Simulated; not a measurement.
# EuOsO3 (Pm-3m): scan of the Hubbard U in Python

What does the Hubbard U change in EuOsO3 (Pm-3m)? The task is a scan of the Hubbard U, for EuOsO3 (Pm-3m).

All numbers are computed with an electronic-structure code, driven from Python. Level of theory: DFT LDA+U, plane waves, PAW.

## 1. Starting point

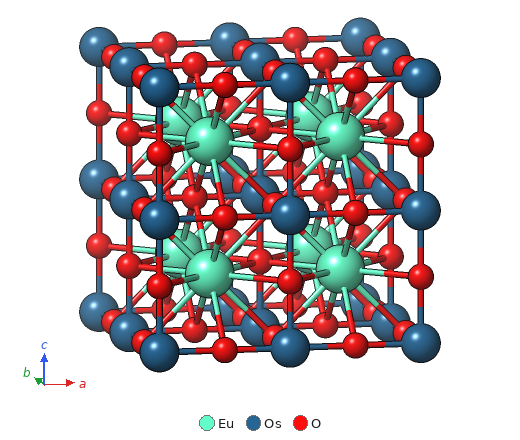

The structure that the script starts from, seen slightly off an axis (europium green, osmium blue, oxygen red). 2×2×2 cells are drawn. Atoms on cell faces are repeated.

The script holds or builds the structure itself.

## 2. The script

euoso3.py reads:

```python
"""How the states of EuOsO3 follow the Hubbard U."""

from dataclasses import dataclass

import dft as az
import numpy as np


@dataclass(frozen=True)
class Settings:
    smearing: str = "Fermi-Dirac"
    sigma: float = 0.1


opts = Settings()


def count_gap(report):
    # lowest empty less highest filled band, counting bands; zero where they overlap
    return max(report.get("gap_by_band_count_ev") or 0.0, 0.0)

lattice = az.Lattice.of(
    (3.988748, 0.0, 0.0),
    (0.0, 3.988748, 0.0),
    (0.0, 0.0, 3.988748),
)
sites = [
    ("Eu", (0.5, 0.5, 0.5)),
    ("Os", (0.0, 0.0, 0.0)),
    ("O", (0.0, 0.0, 0.5)),
    ("O", (0.0, 0.5, 0.0)),
    ("O", (0.5, 0.0, 0.0)),
]
xtal = az.Crystal(lattice=lattice)
for symbol, position in sites:
    xtal = xtal.atom(symbol, position)
xtal = xtal.moments(Eu=7)

calculation = (
    xtal.calculation()
    .functional(az.Functional.LDA)
    .basis(18 * az.Ha)
    .kpoints(7)
    .occupations(opts.smearing, width=opts.sigma)
    .spin("collinear")
    .band_table()  # levels at the mesh points
)
rows = []
for u in [2.0, 4.0, 6.0, 8.0]:
    rep = calculation.hubbard("Eu", "f", u_eff=u).run(threads=1, backend="cpu").report
    shell = rep["hubbard"]["n_scf"]
    rows.append((u, count_gap(rep), sum(shell) / len(shell), max(abs(m) for m in rep["site_moments_mub"]), rep["n_iterations"]))
for row in rows:
    print("; ".join(f"{name} = {round(v, 4) if isinstance(v, float) else v}" for name, v in zip(["U_eff eV", "gap by band count eV", "Eu f occupation (projector)", "largest moment muB", "iterations"], row)))
print("eigenvalues of the first occupation matrix at the last U, by spin:")
for channel in rep["hubbard"]["n_eig"][0]:
    print("  ", " ".join(f"{n:.3f}" for n in channel))
```

## 3. What the engine is handed

The engine receives this input (first run):

```yaml
crystal:
  lattice:
    - [3.988748, 0.0, 0.0]
    - [0.0, 3.988748, 0.0]
    - [0.0, 0.0, 3.988748]
  atoms:
    - { symbol: Eu, position: [0.5, 0.5, 0.5] }
    - { symbol: Os, position: [0.0, 0.0, 0.0] }
    - { symbol: O, position: [0.0, 0.0, 0.5] }
    - { symbol: O, position: [0.0, 0.5, 0.0] }
    - { symbol: O, position: [0.5, 0.0, 0.0] }
basis:
  ecutwfc: 489.804952427784
kpoints:
  mp_grid:
    grid: [7, 7, 7]
hamiltonian:
  xc: lda
  hubbard:
    - { species: Eu, l: f, u_eff: 2.0 }
magnetization:
  spin_polarized: true
  per_species:
    Eu: 7.0
scf:
  occupations:
    method: fermi_dirac
    width: 0.1
output:
  eigenvalues: true
```

## 4. Running it

Run with:

```bash
python euoso3.py
```

The log of the run:

```text
RunWarning: this result may not be the lowest state: the search that chose the orbital order of this run's first SCF ranked the occupations for the given relative sense of its atoms' moments alone, and others were tried with those occupations only, or not at [...]
U_eff eV = 2.0; gap by band count eV = 0.0; Eu f occupation (projector) = 6.8902; largest moment muB = 6.7392; iterations = 21
U_eff eV = 4.0; gap by band count eV = 0.0; Eu f occupation (projector) = 6.968; largest moment muB = 6.8141; iterations = 22
U_eff eV = 6.0; gap by band count eV = 0.0; Eu f occupation (projector) = 6.9979; largest moment muB = 6.8461; iterations = 18
U_eff eV = 8.0; gap by band count eV = 0.0; Eu f occupation (projector) = 7.0058; largest moment muB = 6.8576; iterations = 17
eigenvalues of the first occupation matrix at the last U, by spin:
   0.998 0.998 0.998 0.998 0.998 0.998 0.999
   0.001 0.001 0.001 0.003 0.004 0.004 0.004
```

(Warnings from the package without file and line, shortened.)

It took 1.7 min on 1 thread of Arm Neoverse V1, shared host; peak memory 0.54 GiB.

## 5. What changed from run to run

The engine's inputs for the other runs:

Run 2, against run 1:

```diff
@@ -20 +20 @@
-    - { species: Eu, l: f, u_eff: 2.0 }
+    - { species: Eu, l: f, u_eff: 4.0 }
```

Run 3, against run 1:

```diff
@@ -20 +20 @@
-    - { species: Eu, l: f, u_eff: 2.0 }
+    - { species: Eu, l: f, u_eff: 6.0 }
```

Run 4, against run 1:

```diff
@@ -20 +20 @@
-    - { species: Eu, l: f, u_eff: 2.0 }
+    - { species: Eu, l: f, u_eff: 8.0 }
```

A comment line of the script is reworded here; the code is as run.

## 6. Run by run

From the records of these 4 runs:

| run | U (eV) | energy (eV/atom) | moment (μB/cell) | SCF cycles | CPU time (s) |
| --- | --- | --- | --- | --- | --- |
| 1 | 2.0 | -4270.1903 | 6.44 | 21 | 28 |
| 2 | 4.0 | -4270.1663 | 6.55 | 22 | 26 |
| 3 | 6.0 | -4270.1547 | 6.67 | 18 | 23 |
| 4 | 8.0 | -4270.1477 | 6.78 | 17 | 21 |

Energies are free energies F = E - TS of the smeared occupations. Totals hang on method, basis and potentials, so only like runs compare.

## 7. Outcome

| quantity | value |
| --- | --- |
| runs compared | 4 |

In words: From U = 2 to 8 eV the largest site moment goes from 6.74 to 6.86 μB. What to keep in mind:
- Open f shells: with a Hubbard U, without spin-orbit coupling; the state reached hangs on the start and needn't be the lowest.
- For a metal this k-point mesh is coarse: on a finer one energies can move by several to tens of meV an atom and pressures by half a GPa or more, differences at one mesh by less.
- The structure comes from a database of computed cells and needn't be a stable or known phase.
- Shell occupations and the effect of U depend on the projectors; a run with no .spin step is spin-unpolarised, and each U may end in a state that isn't the lowest.
